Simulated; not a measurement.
# Single-point calculation, with input and output: Al₇Ga₈SiN₁₆ (charge +1)

The run: single-point calculation of Al₇Ga₈SiN₁₆ (defect cell, 32 atoms in the cell, total charge +1). Method and program: DFT, PBE, plane waves, PAW, no spin polarisation.

The structure derives from a Materials Project entry.

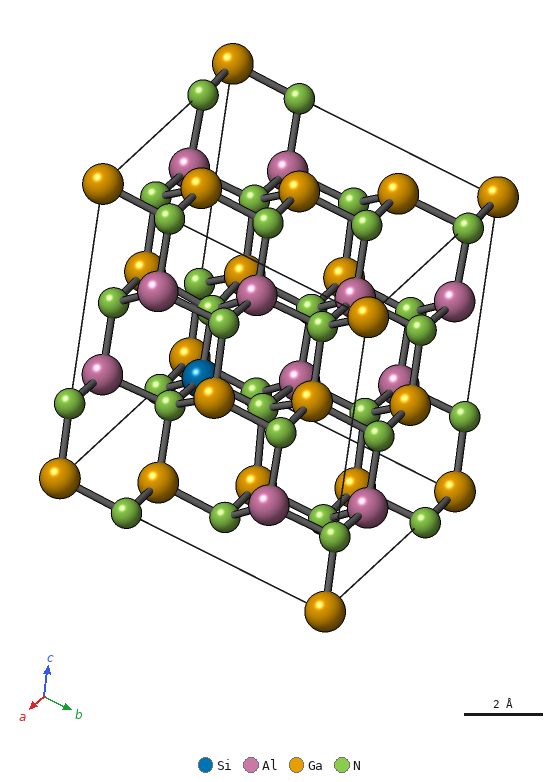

**Figure 1.** The structure as given in the input (ball-and-stick view of the cell of the calculation, seen at an oblique angle). An atom can appear more than once, as a periodic image. Near neighbours in the periodic cell (some may lie outside the picture): Si has 4 N at 1.80 Å; Al has 4 N at 1.90 to 1.96 Å; Ga has 4 N at 1.96 to 2.02 Å; N has 1 Al at 1.96 Å, 2 Ga at 2.02 Å and 1 Si at 1.80 Å; N has 2 Al at 1.90 to 1.92 Å and 2 Ga at 1.96 to 1.97 Å.

Input
```yaml
crystal:
  lattice:
    - [0.0, -6.3365469518, 4.4631407588]
    - [0.0, 6.3365469518, 4.4631407588]
    - [-6.3365469518, 0.0, -4.4631407588]
  atoms:
    - { symbol: Si, position: [0.5012709867, 0.2506597076, 0.2502166373] }
    - { symbol: Al, position: [0.2494942569, 0.4977572885, 0.2502053798] }
    - { symbol: Al, position: [0.7483747803, -0.0011043258, 0.2502097771] }
    - { symbol: Al, position: [1.0012564542, 0.7506547634, 0.2502021719] }
    - { symbol: Al, position: [0.7530251921, 0.502418003, 0.7490805598] }
    - { symbol: Al, position: [1.0012637907, 0.2506574265, 0.7502052914] }
    - { symbol: Al, position: [0.5012635755, 0.7506480621, 0.7502167582] }
    - { symbol: Al, position: [0.2541603096, 0.0035550304, 0.7513419478] }
    - { symbol: Ga, position: [0.7493847418, 0.2509807347, -0.0021427074] }
    - { symbol: Ga, position: [0.5015915425, 0.4987862663, -0.0021369973] }
    - { symbol: Ga, position: [0.0007882083, 0.0025344611, 0.0024063753] }
    - { symbol: Ga, position: [0.2531332568, 0.7501773806, 0.0024100777] }
    - { symbol: Ga, position: [0.0017381982, 0.5033413354, 0.5025585386] }
    - { symbol: Ga, position: [0.2485802057, 0.2503309207, 0.4980076323] }
    - { symbol: Ga, position: [0.7539446216, 0.7511347043, 0.5025626797] }
    - { symbol: Ga, position: [0.5009357628, -0.002027278, 0.4980082541] }
    - { symbol: "N", position: [0.7312430313, 0.2454250811, 0.2502054702] }
    - { symbol: "N", position: [0.4960342268, 0.4806441775, 0.250202032] }
    - { symbol: "N", position: [0.9937657802, 0.9955561535, 0.2502092501] }
    - { symbol: "N", position: [0.2461555696, 0.743156437, 0.2502029173] }
    - { symbol: "N", position: [0.9967473573, 0.4966909503, 0.7511603707] }
    - { symbol: "N", position: [0.2463461867, 0.2451865184, 0.7492446175] }
    - { symbol: "N", position: [0.7473029256, 0.7461520607, 0.7511702468] }
    - { symbol: "N", position: [0.4957957392, 0.995738657, 0.7492530144] }
    - { symbol: "N", position: [0.5065034257, 0.255905287, 0.4854070208] }
    - { symbol: "N", position: [0.2552276781, 0.5055842354, 0.4996578397] }
    - { symbol: "N", position: [0.7561937983, 0.0046284337, 0.4996568031] }
    - { symbol: "N", position: [0.0087663827, 0.7581678613, 0.5026084965] }
    - { symbol: "N", position: [0.7563681236, 0.5057612809, 0.9978020998] }
    - { symbol: "N", position: [0.0057821637, 0.2561409535, 1.0007623411] }
    - { symbol: "N", position: [0.5067386544, 0.7551729223, 1.0007540345] }
    - { symbol: "N", position: [0.271297109, 0.0206883199, 1.0150020188] }
  host:
    lattice:
      - [3.1682734759, 0.0, 0.0]
      - [0.0, 3.1682734759, 0.0]
      - [0.0, 0.0, 4.4631407588]
    atoms:
      - { symbol: Al, position: [0.5, 0.5, 0.5] }
      - { symbol: Ga, position: [0.0, 0.0, 0.0] }
      - { symbol: "N", position: [0.5, 0.0, 0.7382749162] }
      - { symbol: "N", position: [0.0, 0.5, 0.2617250838] }
  symmetry: { detect: false }
total_charge: 1
basis:
  ecutwfc: 420
  xc_grid: 2
kpoints:
  mp_grid: { grid: [2, 2, 2], shift: [0.5, 0.5, 0.5] }
hamiltonian:
  xc: pbe
scf:
  occupations: { method: gaussian, width: 0.01 }
output:
  forces: true
  eigenvalues: true
```

Launch command:
```bash
dft run input.yaml --threads 4 --pin off --max-ram 10240MiB --backend cpu --events-out ev --progress --plain --runs-dir out
```

The program's output
```
Engine: dft, x86_64-unknown-linux-gnu
Pseudopotentials: kind: paw
Pseudopotential: Si, paw, valence charge 4, recommended cutoff 420 eV (normal), Si.paw
Pseudopotential: Al, paw, valence charge 3, recommended cutoff 420 eV (normal), Al.paw
Pseudopotential: Ga, paw, valence charge 13, recommended cutoff 420 eV (normal), Ga.paw
Pseudopotential: N, paw, valence charge 5, recommended cutoff 420 eV (normal), N.paw
Functional definition: PBE
  parameter kappa = 0.804
  parameter beta = 0.06672455060314922
  exchange = pbe_x(kappa = kappa, mu = beta*pi^2/3)
  correlation = pbe_c(beta = beta)
Crystal: 32 atoms, lattice volume = 358.407 Å³
Basis set: ecut = 420 eV, 6979 PW (Γ), exchange–correlation on 108×108×108 points (8 copies of the dense FFT grid, shifted against one another)
Bands: 136, of which v1, the nominal top of the filled ones, is band 104 counted from 1 (103 counted from 0)
Symmetry: 1 space group operations
k-points: 4 of 8 (time reversal used)
Non-local potential: Si, projectors of the file, l = 0: 2, l = 1: 2, l = 2: 2
Non-local potential: Al, projectors of the file, l = 0: 2, l = 1: 2, l = 2: 1
Non-local potential: Ga, projectors of the file, l = 0: 2, l = 1: 2, l = 2: 3, l = 3: 1
Non-local potential: N, projectors of the file, l = 0: 2, l = 1: 2, l = 2: 1
PAW form: soft (Blöchl's): semilocal exchange-correlation on the pseudo side does not see the compensation charge
PAW one-centre angular grid: Si, 110 points (default); XC on 64 Gauss nodes
PAW one-centre angular grid: Al, 110 points (default); XC on 64 Gauss nodes
PAW one-centre angular grid: Ga, 590 points (default); XC on 64 Gauss nodes
PAW one-centre angular grid: N, 110 points (default); XC on 64 Gauss nodes
Initial density: superposition of atomic densities (neutral atoms scaled as one to the charged cell's electrons: chi_scale 0, normalization atom), corrected by the library's trained network
Initial wavefunctions: pseudopotential atomic-orbital guess
Functional: x = pbe(κ = 0.804, μ = 0.2195149727645171), c = pbe(β = 0.06672455060314922)
SCF iter   1: F=—  HF=-40845.050509 eV  |F-HF|=—  |Δ(HF+E_count)|=         —  Δρ=1.56e-2  dr2=6.89e-1  ethr=1.77e-3  ⟨swp⟩=6.2  Hψ=2116  notcnv=0  defer=44
preconditioner: auto → Resta (q_TF=auto, 2.492 Å⁻¹)  ε∞=4.2  [insulator: Δε(μ)=4.087 eV  Ē_g=15.760 eV  σ=0.010 eV  W_gap=1.00  n_scr=86 (ndim 8)  ℏωp=28.3 eV  f_vac=0.000  D(μ)=0.00/eV (n_scr^D=0)  ε∞_Penn≈4.2]
SCF iter   2: F=—  HF=-40844.802438 eV  |F-HF|=—  |Δ(HF+E_count)|=   2.48e-1  Δρ=4.41e-3  dr2=8.61e-2  ethr=3.31e-4  ⟨swp⟩=2.8  Hψ=1031  notcnv=0  defer=112
SCF iter   3: F=—  HF=-40844.755934 eV  |F-HF|=—  |Δ(HF+E_count)|=   4.65e-2  Δρ=2.28e-3  dr2=2.29e-2  ethr=4.14e-5  ⟨swp⟩=2.5  Hψ=852  notcnv=0  defer=48
automatic band count: iteration 3 solves 120 bands in place of 136: the levels show a gap, and the empty bands left out lie too high to hold charge; the band table lists the bands solved (type scf.n_extra_bands for more)
SCF iter   4: F=—  HF=-40844.750066 eV  |F-HF|=—  |Δ(HF+E_count)|=   5.87e-3  Δρ=6.62e-4  dr2=9.06e-4  ethr=1.10e-5  ⟨swp⟩=3.0  Hψ=862  notcnv=0  defer=48
SCF iter   5: F=—  HF=-40844.751528 eV  |F-HF|=—  |Δ(HF+E_count)|=   1.46e-3  Δρ=3.87e-4  dr2=3.96e-4  ethr=4.35e-7  ⟨swp⟩=2.0  Hψ=864  notcnv=0  defer=48
SCF iter   6: F=—  HF=-40844.751458 eV  |F-HF|=—  |Δ(HF+E_count)|=   7.00e-5  Δρ=4.26e-5  dr2=5.41e-6  ethr=1.90e-7  ⟨swp⟩=2.0  Hψ=837  notcnv=0  defer=48
SCF iter   7: F=—  HF=-40844.751322 eV  |F-HF|=—  |Δ(HF+E_count)|=   1.36e-4  Δρ=2.28e-5  dr2=1.89e-6  ethr=2.60e-9  ⟨swp⟩=2.0  Hψ=848  notcnv=0  defer=48
SCF iter   8: F=—  HF=-40844.751322 eV  |F-HF|=—  |Δ(HF+E_count)|=   3.18e-7  Δρ=1.26e-5  dr2=6.12e-7  ethr=9.08e-10  ⟨swp⟩=2.0  Hψ=848  notcnv=0  defer=48
SCF iter   9: F=-40844.751322 eV  HF=-40844.751322 eV  |F-HF|=1.73e-9  |Δ(HF+E_count)|=   2.53e-8  Δρ=2.27e-6  dr2=2.06e-8  ethr=4.81e-11  ⟨swp⟩=8.0  Hψ=2194  notcnv=0
SCF 1 converged in 9 iterations: F = -40844.751322 eV  dr2 = 2.06e-8
  greatest PAW one-centre occupation: 0.995 electrons in one spin orbital (limit 2), on the Ga atom at site 13 (counted from 0), in its partial waves of l = 2
SCF converged after 9 iterations
Free energy (F): -40844.751322 eV
Harris-Foulkes:  -40844.751322 eV  (|F-HF|=1.73e-9)
Internal energy: -40844.751322 eV  (E = F + TS)
E sigma→0 (E₀):  -40844.751322 eV
Fermi energy:    9.839624 eV
--- Per-component energies (eV) ---
  E_band       = -45.789408
  E_kinetic    = 3235.687951
  E_local      = -19806.872304  (includes V_loc(G=0)·N_el)
  E_nonlocal   = 4246.649560
  E_hartree    = 8947.523851
  E_xc         = -1843.584655
  E_vxc        = -1932.730598  (∫ρ·V_xc dr)
  E_paw        = -21767.472804  (= ΣΔE_a)
  E_vpaw       = -3683.569178  (= ΣTr[D̂ρ^β])
  E_aug_tail   = 0.001103  (compensation charges beyond the density's cutoff)
  E_ewald      = -13856.684025
  E_smearing   = -0.000000  (= −TS)
  E_closure    = -0.000000  (closes the sum)
  E_deformation_potential = 17.190993  (in the stress; not in F)
  Σ components = -40844.751322   (vs F -40844.751322, Δ=0.00e0)
--- Forces (eV/Å), atoms counted from 1 ---
  atom   1  Si     0.00195148     0.00127613     0.00164989
  atom   2  Al    -0.00058126     0.00145652     0.00113895
  atom   3  Al     0.00046513    -0.00088618    -0.00006270
  atom   4  Al    -0.00041686    -0.00022436     0.00041983
  atom   5  Al    -0.00033862     0.00036071     0.00136557
  atom   6  Al    -0.00031012    -0.00006673     0.00031384
  atom   7  Al     0.00108102     0.00115333     0.00155216
  atom   8  Al     0.00124216    -0.00023339     0.00038928
  atom   9  Ga     0.00100055     0.00327111     0.00115730
  atom  10  Ga     0.00160037    -0.00347307     0.00076930
  atom  11  Ga    -0.00379259     0.00098261    -0.00006342
  atom  12  Ga    -0.00287684    -0.00110327     0.00050502
  atom  13  Ga    -0.00096009     0.00289225     0.00051233
  atom  14  Ga     0.00366939     0.00060626     0.00062634
  atom  15  Ga    -0.00072626    -0.00247994     0.00054168
  atom  16  Ga     0.00354872    -0.00050240     0.00060393
  atom  17  N     -0.00035202    -0.00046028     0.00446096
  atom  18  N     -0.00067071    -0.00052898     0.00308692
  atom  19  N      0.00048848    -0.00178468     0.00115347
  atom  20  N     -0.00066684     0.00154740     0.00074644
  atom  21  N      0.00029005     0.00081819    -0.00089148
  atom  22  N     -0.00147785    -0.00019661    -0.00146643
  atom  23  N      0.00088734    -0.00145648    -0.00155631
  atom  24  N     -0.00030842     0.00020797    -0.00165240
  atom  25  N     -0.00257287    -0.00066355    -0.00713694
  atom  26  N      0.00048710    -0.00092568     0.00052173
  atom  27  N      0.00045041     0.00087617    -0.00023756
  atom  28  N      0.00222078    -0.00057327    -0.00125229
  atom  29  N     -0.00270707     0.00014590    -0.00218115
  atom  30  N      0.00031897    -0.00127265     0.00012414
  atom  31  N     -0.00171971     0.00100972    -0.00000324
  atom  32  N      0.00077616     0.00022747    -0.00513523
  max |Σ_I F_I| component: 2.09e-7 eV/Å
--- Band table (eV) ---
  k-point 0: bands = ["-7.2534", "-6.5316", "-6.5316", "-6.5172", "-6.0485", "-6.0439", "-6.0294", "-6.0292", "-5.9249", "-5.9143", "-5.9142", "-5.8866", "-5.8747", "-5.8746", "-5.8355", "-5.8346", "-4.8469", "-4.8408", "-4.8408", "-4.8400", "-4.8398", "-4.8150", "-4.8112", "-4.8112", "-4.8044", "-4.8043", "-4.7992", "-4.7992", "-4.7939", "-4.7938", "-4.7938", "-4.7889", "-4.7212", "-4.7211", "-4.7185", "-4.7173", "-4.7158", "-4.7010", "-4.7009", "-4.7008", "-4.7007", "-4.6967", "-4.6794", "-4.6794", "-4.0538", "-4.0536", "-3.9968", "-3.9640", "-3.7852", "-3.7809", "-3.7149", "-3.7149", "-3.6106", "-3.5891", "-3.5890", "-3.5753", "1.6204", "2.3459", "2.3461", "2.5722", "2.6174", "2.7106", "2.7942", "2.7943", "3.0026", "3.0263", "3.2769", "3.2771", "4.3395", "4.4797", "4.4800", "4.5090", "5.0124", "5.0125", "5.1978", "5.2312", "5.2892", "5.4147", "5.4383", "5.4383", "5.4508", "5.5774", "5.5853", "5.5855", "6.1885", "6.2518", "6.2520", "6.5817", "6.5876", "6.5876", "6.5971", "6.6014", "6.7153", "6.7154", "6.7164", "6.7678", "7.4955", "7.5633", "7.5636", "7.7259", "7.7603", "7.7708", "7.7709", "7.8108", "12.7738", "12.9007", "12.9008", "13.0215", "13.3802", "13.4263", "13.4263", "13.5316", "13.5736", "13.6518", "13.7827", "13.7828", "13.8181", "13.8716", "13.9336", "13.9337"]
  k-point 1: bands = ["-7.3265", "-6.5772", "-6.3000", "-6.2999", "-6.2124", "-6.1604", "-6.1275", "-5.9750", "-5.9748", "-5.9531", "-5.8839", "-5.8617", "-5.8617", "-5.8364", "-5.8339", "-5.8338", "-4.8585", "-4.8502", "-4.8502", "-4.8482", "-4.8459", "-4.8459", "-4.8439", "-4.8327", "-4.8294", "-4.7948", "-4.7794", "-4.7663", "-4.7663", "-4.7596", "-4.7581", "-4.7580", "-4.7423", "-4.7423", "-4.7413", "-4.7388", "-4.7355", "-4.7355", "-4.7014", "-4.6915", "-4.6685", "-4.6039", "-4.4805", "-4.4804", "-4.4349", "-4.2042", "-4.2041", "-4.0773", "-4.0259", "-3.7713", "-3.6428", "-3.6427", "-3.6010", "-3.4911", "-3.3800", "-3.3799", "1.5948", "2.0372", "2.0374", "2.5660", "2.6012", "2.9320", "2.9400", "2.9401", "3.1782", "3.2031", "3.4331", "4.1393", "4.2356", "4.2357", "4.3009", "4.3662", "4.4054", "4.4054", "4.5924", "5.1487", "5.2360", "5.3091", "5.3092", "5.8960", "5.8961", "5.9313", "6.2042", "6.2720", "6.2721", "6.3729", "6.4168", "6.4169", "6.4583", "6.4733", "6.5076", "6.5453", "6.5453", "6.7185", "7.0313", "7.0316", "7.2168", "7.3120", "7.3319", "7.3320", "7.5222", "7.5869", "7.7314", "7.7316", "11.8684", "12.4661", "12.6370", "12.6370", "13.7692", "13.7694", "13.8502", "13.8509", "14.0171", "14.0173", "14.3993", "14.4083", "14.4929", "14.4930", "14.6168", "15.0630"]
  k-point 2: bands = ["-7.3239", "-6.6219", "-6.2909", "-6.2892", "-6.1929", "-6.1645", "-6.0481", "-6.0279", "-5.9347", "-5.9337", "-5.9061", "-5.8834", "-5.8706", "-5.8493", "-5.8422", "-5.8246", "-4.8799", "-4.8613", "-4.8488", "-4.8474", "-4.8433", "-4.8403", "-4.8390", "-4.8237", "-4.8217", "-4.7889", "-4.7759", "-4.7625", "-4.7614", "-4.7574", "-4.7570", "-4.7520", "-4.7494", "-4.7482", "-4.7402", "-4.7342", "-4.7226", "-4.7213", "-4.7184", "-4.6976", "-4.6885", "-4.6823", "-4.5542", "-4.4509", "-4.3271", "-4.2646", "-4.2556", "-3.9575", "-3.8890", "-3.8792", "-3.6964", "-3.6292", "-3.5698", "-3.4581", "-3.4308", "-3.3958", "1.5478", "2.0462", "2.0658", "2.5842", "2.7583", "2.8251", "2.8783", "3.0773", "3.0980", "3.3670", "3.5954", "3.5979", "3.8816", "4.2094", "4.2379", "4.4432", "4.5711", "4.7211", "4.7429", "5.0334", "5.2646", "5.3302", "5.3896", "5.8238", "5.9323", "5.9781", "6.1763", "6.2119", "6.2571", "6.3206", "6.3422", "6.4101", "6.4227", "6.4862", "6.4875", "6.5400", "6.5699", "6.7751", "7.1386", "7.1417", "7.1852", "7.2864", "7.3429", "7.3504", "7.5208", "7.5595", "7.6253", "7.7450", "12.0333", "12.0913", "12.6036", "12.7433", "13.7449", "13.7690", "13.7931", "13.8709", "14.0064", "14.2383", "14.4163", "14.5158", "14.5196", "14.6426", "14.7376", "14.8940"]
  k-point 3: bands = ["-7.3239", "-6.6219", "-6.2909", "-6.2892", "-6.1929", "-6.1645", "-6.0481", "-6.0279", "-5.9347", "-5.9337", "-5.9061", "-5.8833", "-5.8707", "-5.8492", "-5.8422", "-5.8246", "-4.8799", "-4.8613", "-4.8488", "-4.8474", "-4.8433", "-4.8403", "-4.8390", "-4.8237", "-4.8217", "-4.7889", "-4.7759", "-4.7625", "-4.7614", "-4.7574", "-4.7570", "-4.7520", "-4.7494", "-4.7482", "-4.7402", "-4.7342", "-4.7227", "-4.7213", "-4.7184", "-4.6976", "-4.6885", "-4.6823", "-4.5543", "-4.4509", "-4.3271", "-4.2646", "-4.2556", "-3.9575", "-3.8890", "-3.8791", "-3.6964", "-3.6292", "-3.5698", "-3.4581", "-3.4309", "-3.3958", "1.5477", "2.0462", "2.0658", "2.5842", "2.7583", "2.8251", "2.8784", "3.0773", "3.0980", "3.3670", "3.5954", "3.5979", "3.8816", "4.2094", "4.2379", "4.4432", "4.5711", "4.7210", "4.7429", "5.0334", "5.2646", "5.3302", "5.3896", "5.8238", "5.9324", "5.9781", "6.1763", "6.2120", "6.2571", "6.3205", "6.3423", "6.4102", "6.4227", "6.4862", "6.4875", "6.5400", "6.5699", "6.7751", "7.1386", "7.1418", "7.1852", "7.2864", "7.3429", "7.3504", "7.5208", "7.5595", "7.6253", "7.7450", "12.0334", "12.0913", "12.6036", "12.7433", "13.7449", "13.7690", "13.7930", "13.8708", "14.0064", "14.2384", "14.4163", "14.5158", "14.5197", "14.6425", "14.7376", "14.8940"]
```

Summary

- outcome: converged
- electrons treated: 208
- free energy: −40844.7513 eV
- Fermi energy: 9.840 eV
- gap on the k-point mesh: 4.06 eV
- largest force (length of the vector): 0.008 eV/Å
- hardware: 4 threads of Intel Xeon @ 2.90GHz (Ice Lake), 192 GiB of memory available, shared host
- wall time: 6.2 s (CPU time 22 s)
- peak memory: 1.2 GiB

Notes

Settings chosen away from the usual ones: crystal.symmetry set to {"detect": false}. The cell is charged and computed with a neutralising background, so its energy and pressure depend on the cell and aren't those of a real crystal.
